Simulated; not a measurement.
# The substitutional impurity K_Mg in MgO (Fm-3m) at charge 0, part 2 of 2

How does the lattice of MgO (Fm-3m) respond to K_Mg at charge 0, and which states lie at the filling edge? The model is a cell of 54 host atoms with 1 Mg taken out and 1 K put in.

Plane-wave PAW DFT, r2SCAN; relaxation and single points of a defect supercell.

So far: Starting point; Relaxing the atoms, r2SCAN.

## 2. Relaxing the atoms, r2SCAN (continued)

Level of this step: plane-wave PAW DFT, r2SCAN; relaxation of all atoms of a defect supercell; PAW set soft_1.

Relaxation path:

| step | energy less that of the first step (eV) | largest force component (eV/Å) |
| --- | --- | --- |
| 1 | 0.0000 | 4.2982 |
| 2 | -2.3177 | 1.1605 |
| 3 | -2.7673 | 0.2003 |
| 4 | -2.5957 | 0.4349 |
| 5 | -2.7796 | 0.0379 |
| 6 | -2.7758 | 0.0929 |
| 7 | -2.7803 | 0.0109 |

Relaxation steps 4, 6 were tried and not accepted.

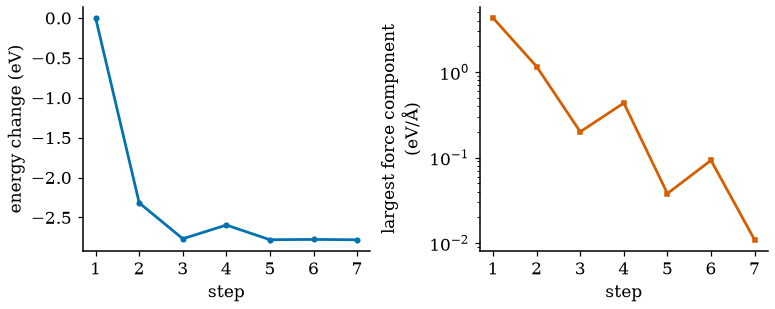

Energy and largest force along the relaxation.

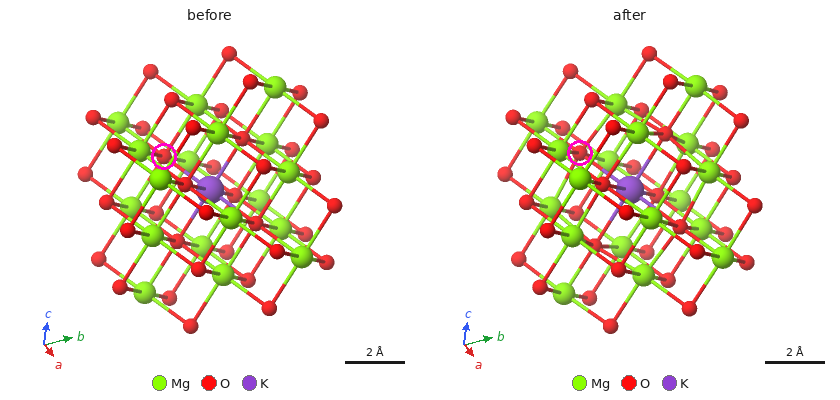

Before and after: the atoms that start within 5 Å of the centre. O28, which moves most, is ringed if it is among them.

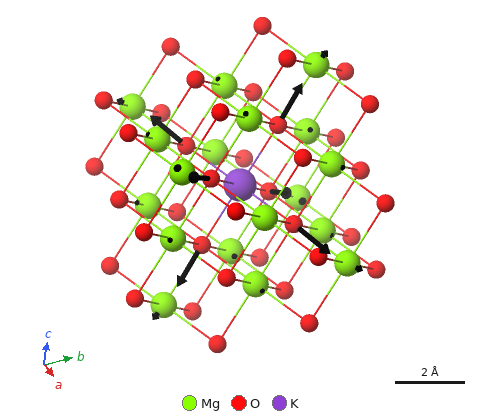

Displacements in the relaxation from the typed sites near the centre, exaggerated, the mean shift taken out; the longest in the cell stands for 0.20 Å.

The atoms that moved most (Å, from the sites as typed, ahead of the random displacement, the mean shift of all atoms taken out):

| atom | dx | dy | dz | length |
| --- | --- | --- | --- | --- |
| O28 | 0.011 | -0.005 | -0.198 | 0.199 |
| O46 | -0.011 | 0.198 | 0.005 | 0.198 |
| O50 | -0.010 | 0.003 | 0.198 | 0.198 |
| O32 | 0.010 | -0.197 | -0.002 | 0.198 |
| O44 | -0.185 | 0.013 | 0.012 | 0.186 |
| O34 | 0.185 | -0.012 | -0.013 | 0.186 |
| Mg7 | -0.040 | -0.005 | -0.005 | 0.040 |
| Mg23 | 0.040 | 0.005 | 0.006 | 0.040 |

The largest force component ends at 0.0109 eV/Å, within the tolerance of 0.02 eV/Å. The energy fell by 2.78 eV, counted from the randomly displaced start.

Neighbours of K51 at the end:

| atom | distance (Å) |
| --- | --- |
| O34 | 2.288 |
| O44 | 2.289 |
| O46 | 2.301 |
| O28 | 2.301 |
| O50 | 2.302 |
| O32 | 2.302 |
| Mg33 | 2.986 |
| Mg15 | 2.986 |
| Mg9 | 2.986 |
| Mg35 | 2.986 |
| Mg21 | 2.987 |
| Mg13 | 2.987 |
| Mg47 | 2.989 |
| Mg37 | 2.989 |
| Mg53 | 2.992 |
| Mg45 | 2.992 |

## 3. Single point

The relaxed structure is kept and the sampling changed to a 2×2×2 shifted mesh. This run also reports how far each state near the gap is spread, and the spin density at the nuclei.

The sampling is now a 2×2×2 shifted mesh.

Contents of q0_M1.point/input.yaml:

```yaml
crystal:
  checkpoint: "../q0_M1.relax.run"
  host: checkpoint
basis:
  ecutwfc: 500
  xc_grid: 2
hamiltonian:
  xc: r2scan
  pseudopotentials: { kind: paw, paw: { folder: soft_1 } }
kpoints:
  mp_grid: { grid: [2, 2, 2], shift: [0.5, 0.5, 0.5] }
magnetization:
  spin_polarized: true
  initial_magnetization: 1
  spin_locking: { lock_magnetization: hard }
scf:
  occupations: { method: fermi_dirac, width: 0.01 }
  max_iter: 80
output:
  forces: true
  eigenvalues: true
  charged_corrections:
    epsilon: 3.24
    static_epsilon: 10.37
    defect_position: [0.666667, 0.666667, 0.333333]
  eigenstates: { localisation: true }
  populations: true
  efg: {}
checkpoint:
  read: "../q0_M1.relax.run"
  write: "../q0_M1.point.run"
  compress: false
  write_wavefunctions: false
  write_every: 100000
```

Started as:

```bash
$ dft run input.yaml --threads 4 --pin off --max-ram 7536MiB --backend cpu --events-out ev --progress --plain --runs-dir out
```

Numbers of over 12 decimals in the logs are rounded to 6 here.

The program printed:

```text
[...]
crystal.checkpoint: the structure is that of <dir>, a `relax` run, at its step 7: its result, under r2scan at a charge of 0 e; 54 atoms read, 0 with a starting moment; crystal.structure_sha256 for this input is
[...]
Crystal: 54 atoms, lattice volume = 502.776 Å³
Basis set: ecut = 500 eV, 12675 PW (Γ), exchange–correlation on 144×144×144 points (8 copies of the dense FFT grid, shifted against one another)
Bands: 270, of which v1, the nominal top of the filled ones, is band 216 counted from 1 (215 counted from 0)
Symmetry: 1 space group operations
[...]
k-points: 4 of 8 (time reversal used)
[...]
Stability of the state it starts from, as read at its close in the collinear treatment: not read, because the mixer in use, unlike msr1, does not test its closes by its own steps (another_mixer); its run was given moments
Starting moments: Σ|m| = 1 μB on 54 of 54 sites; this step starts from the density that it was given
[...]
SCF iter  15: F=-67062.850238 eV  HF=-67062.850238 eV  |F-HF|=6.55e-10  |Δ(HF+E_count)|=   4.16e-9  Δρ=7.34e-7 (↑4.63e-7 ↓7.34e-7)  dr2=4.26e-9  dr2_τ=8.18e-11  dr2_m=3.62e-10  M=1.000 μB ∫|m|=1.133 μB  ethr=3.04e-12  ⟨swp⟩=2.5  Hψ=3959  notcnv=0
SCF 1 converged in 15 iterations: F = -67062.850238 eV  dr2 = 4.26e-9
[...]
this state was not tested for a lower state beside it, because the mixer in use, unlike msr1, does not test its closes by its own steps (another_mixer; see scf.mixing.algorithm and scf.lower_state_search)
SCF converged after 15 iterations
Magnetization: 1.0000 μB (216.0000 up, 215.0000 down)
Absolute magnetization: 1.1317 μB (∫|ρ↑−ρ↓|, with the PAW one-centre terms)
[...]
Per-site moments (μB) at R_I (Å): [(0.000518284, 0.800599), (0.037050, 0.864111), (-0.000200218, 0.865391), [... 51 left out ...]
Free energy (F): -67062.850238 eV
[...]
Internal energy: -67062.846422 eV  (E = F + TS)
E sigma→0 (E₀):  -67062.848330 eV
Entropy (-TS):   -0.003816 eV (-0.071 meV/atom)
Fermi energy:    7.901899 (↑ 10.907703, ↓ 7.901899) eV
[...]
--- Forces (eV/Å), atoms counted from 1 ---
  atom   1  Mg    -0.05096390     0.05785791     0.07657498
  atom   2  O     -0.02486163     0.01483954    -0.00048560
  [... 18 atoms left out ...]
  atom  21  Mg     0.08563108    -0.00873110     0.01246523
  [... 6 atoms left out ...]
  atom  28  O     -0.05702314     0.07359840     0.10641990
  [... 3 atoms left out ...]
  atom  32  O     -0.04755063     0.10140179     0.05542762
  atom  33  Mg    -0.00494959    -0.06317354    -0.07362585
  atom  34  O      0.00211744     0.04768447     0.05859253
  atom  35  Mg     0.08187175     0.01209828    -0.01114080
  [... 8 atoms left out ...]
  atom  44  O      0.00029111    -0.05603037    -0.04645660
  [... 1 atom left out ...]
  atom  46  O      0.05963302    -0.10250738    -0.06884762
  [... 3 atoms left out ...]
  atom  50  O      0.04743935    -0.05601217    -0.10424306
  atom  51  K     -0.00254566    -0.00339866     0.00199589
  [... 3 atoms left out ...]
  max |Σ_I F_I| component: 2.71e-2 eV/Å
--- PAW observables at the nuclei: V_zz in 10²¹ V/m², potentials from the cell's mean, atoms counted from 1 ---
  [... 40 lines on atoms farther from the defect left out ...]
  atom  21  Mg V_zz =    -0.463365   η = 0.8252   by run symmetry: allowed
            electrostatic potential = -1105.695349 V   contact ρ = 7811.530930 e/Å³   contact ρ_s (e/Å³): all electrons -0.027687, valence -0.027229
  [... 12 lines on atoms farther from the defect left out ...]
  atom  28  O  V_zz =    -2.028418   η = 0.1340   by run symmetry: allowed
[...]
atom  32  O  V_zz =    -2.040509   η = 0.1263   by run symmetry: allowed
[...]
atom  33  Mg V_zz =    -0.453355   η = 0.9173   by run symmetry: allowed
[...]
atom  34  O  V_zz =    -1.197009   η = 0.8683   by run symmetry: allowed
[...]
atom  35  Mg V_zz =    -0.476023   η = 0.7433   by run symmetry: allowed
[...]
atom  44  O  V_zz =    -1.195771   η = 0.8656   by run symmetry: allowed
[...]
atom  46  O  V_zz =    -2.026146   η = 0.1324   by run symmetry: allowed
[...]
atom  50  O  V_zz =    -2.046262   η = 0.1232   by run symmetry: allowed
[...]
atom  51  K  V_zz =    -2.356271   η = 0.4749   by run symmetry: allowed
[...]
--- Band table (eV; the first three rows and the last of 8) ---
[...]
[... further k-points left out ...]
--- Löwdin populations: 54 sites ---
  site symbol       q [e]    m [muB]
     0     Mg      8.4319    -0.0019
     1      O      7.4047     0.0400
  [... 18 atoms left out ...]
    20     Mg      8.4277    -0.0019
  [... 6 atoms left out ...]
    27      O      7.3713     0.0952
  [... 3 atoms left out ...]
    31      O      7.3721     0.0940
    32     Mg      8.4291    -0.0015
    33      O      7.3381     0.1476
    34     Mg      8.4277    -0.0019
  [... 8 atoms left out ...]
    43      O      7.3382     0.1475
  [... 1 atom left out ...]
    45      O      7.3712     0.0954
  [... 3 atoms left out ...]
    49      O      7.3721     0.0940
    50      K      8.1954     0.0217
  [... 3 atoms left out ...]
  spilling = 0.008560 (of n_electrons = 431.000000)
```

Wall time 3.2 min (4 threads of Arm Neoverse V1, shared host); peak memory 3.9 GiB.

Under r2SCAN at a 2×2×2 shifted mesh the largest force component on this structure is 0.11 eV/Å, so it isn't at rest in these settings.

From eigenstates.tsv, first k-point; energies on the run's zero. The participation number counts the atoms that a state is spread over, of 54; bands count from 0.

| spin | band | energy (eV) | occupation | participation | largest share on | share |
| --- | --- | --- | --- | --- | --- | --- |
| down | 208 | 7.402 | 1.00 | 20.7 | O46 | 0.07 |
| down | 209 | 7.502 | 1.00 | 25.5 | O34 | 0.06 |
| down | 210 | 7.505 | 1.00 | 25.3 | O32 | 0.06 |
| down | 211 | 7.617 | 1.00 | 25.4 | O46 | 0.06 |
| down | 212 | 7.623 | 1.00 | 22.6 | O50 | 0.08 |
| down | 213 | 7.649 | 1.00 | 14.1 | O34 | 0.13 |
| down | 214 | 7.949 | 0.01 | 13.8 | O28 | 0.12 |
| down | 215 | 7.984 | 0.00 | 13.1 | O34 | 0.16 |
| down | 216 | 14.070 | 0.00 | 53.2 | O6 | 0.02 |
| down | 217 | 15.978 | 0.00 | 52.2 | O30 | 0.03 |
| down | 218 | 16.517 | 0.00 | 46.1 | K51 | 0.04 |
| up | 210 | 7.427 | 1.00 | 27.3 | O14 | 0.07 |
| up | 211 | 7.428 | 1.00 | 27.8 | O10 | 0.07 |
| up | 212 | 7.468 | 1.00 | 17.4 | O32 | 0.11 |
| up | 213 | 7.494 | 1.00 | 16.1 | O28 | 0.10 |
| up | 214 | 7.747 | 1.00 | 27.2 | O34 | 0.06 |
| up | 215 | 7.764 | 1.00 | 23.7 | O50 | 0.07 |
| up | 216 | 14.049 | 0.00 | 53.2 | O6 | 0.02 |
| up | 217 | 15.960 | 0.00 | 52.3 | O30 | 0.02 |
| up | 218 | 16.499 | 0.00 | 46.2 | K51 | 0.04 |
| up | 219 | 16.722 | 0.00 | 47.4 | O54 | 0.03 |
| up | 220 | 16.728 | 0.00 | 47.0 | O24 | 0.04 |

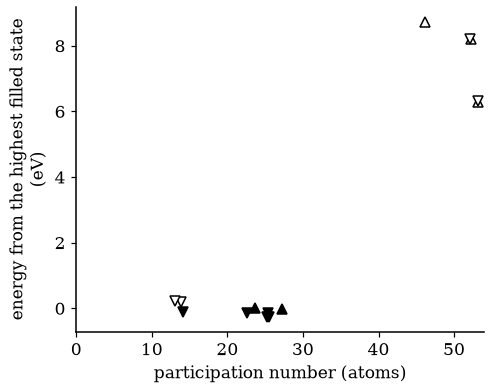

States next to the filling edge at the first k-point: energy against spread. Filled marks are occupied, open marks empty; triangles up and down are the spins.

Valence electrons by atom (Löwdin), nearest atoms first, with the excess over far atoms of the same element, which can also hold differences between inequivalent host sites (the log counts sites from 0):

| atom | distance from the centre (Å) | electrons | excess |
| --- | --- | --- | --- |
| K51 | 0.01 | 8.195 | - |
| O44 | 2.29 | 7.338 | -0.076 |
| O34 | 2.29 | 7.338 | -0.076 |
| O32 | 2.29 | 7.372 | -0.042 |
| O28 | 2.30 | 7.371 | -0.043 |
| O50 | 2.31 | 7.372 | -0.042 |
| O46 | 2.31 | 7.371 | -0.043 |
| Mg33 | 2.98 | 8.429 | -0.005 |

The largest moments in the atoms' spheres: O34 0.13, O44 0.13, O46 0.08, O28 0.08, O32 0.08, O50 0.08 μB.

Isotropic hyperfine couplings from the contact spin densities (Fermi contact term with core polarisation, no dipolar part), the largest:

| atom | isotope | distance from the centre (Å) | contact spin density (e/Å³) | A (MHz) |
| --- | --- | --- | --- | --- |
| O34 | 17O | 2.29 | 0.129 | -11.6 |
| O44 | 17O | 2.29 | 0.129 | -11.6 |
| O46 | 17O | 2.31 | 0.0781 | -7.0 |
| O28 | 17O | 2.30 | 0.0777 | -7.0 |
| O50 | 17O | 2.31 | 0.0770 | -6.9 |
| O32 | 17O | 2.29 | 0.0768 | -6.9 |
| O4 | 17O | 4.70 | 0.0300 | -2.7 |
| O12 | 17O | 4.70 | 0.0299 | -2.7 |
| O18 | 17O | 4.70 | 0.0296 | -2.7 |
| O2 | 17O | 4.70 | 0.0296 | -2.7 |

From the caveats of place-levels on the r2SCAN run of this state at a 2×2×2 shifted mesh, each cut to its opening words:

- charge 0 (1 μB): its alignment with the host at atomic sites is doubtful: the cell is too small to show whether the defect's potential has decayed: take a larger one
- charge 0 (1 μB): flagged: stability check not made

## 4. Summary of results

```yaml
charge: 0
total_moment: 1.00 μB, locked in the input
energy_gained_in_the_first_finished_relaxation_of_this_state_as_set_up: 2.78 eV, from the randomly displaced start
largest_displacement_from_the_ideal_sites: 0.20 Å
neighbours_of_k51: O 2.29, O 2.29, O 2.30, O 2.30, O 2.30, O 2.30 Å
move_of_k51_off_its_site: 0.00 Å
states_at_the_filling_edge: filled in part
largest_moment_in_an_atom_s_sphere: 0.13 μB on O34; 1 other comes within a tenth of that
```

At charge 0 the cell relaxes by 2.78 eV from its start (a figure that depends in part on that start) in its first finished relaxation; after the last one (r2SCAN) atoms stand up to 0.20 Å from the ideal sites. place-levels (r2SCAN) holds charge 0 at 1 μB, and puts (+1/0) at 0.00 eV (with band filling) and (0/−1) at 0.39 eV above the valence top, with a gap of 5.68 eV. The energy fell by 2.780 eV from the randomly displaced start; against the sites as typed, O28 ends farthest off, by 0.20 Å, once the mean shift is taken out. Under r2SCAN at a 2×2×2 shifted mesh, some levels at the filling edge are filled in part, under a smearing of 0.01 eV. Limits: the images are only 8.9 Å apart; r2SCAN makes the gap too small and tends to spread out bound carriers; force components of up to 0.11 eV/Å remain in a run at the final settings.

[Logs are printed without paths, hosts, clocks, repeated set-up lines and the standing remarks that a program may print on its own settings, such as how far it seeks lower states.]

[Hosts, paths, dates, database ids (printed as entryN), source tags and the programs' standing remarks are cut or masked in the printed files.]

[A defect's name tells the site on which it was built; relaxed atoms can leave that site.]

[For some hosts the program warned that the k-mesh of the response run may be too coarse for force constants and the static dielectric constant; such warnings are not shown here.]
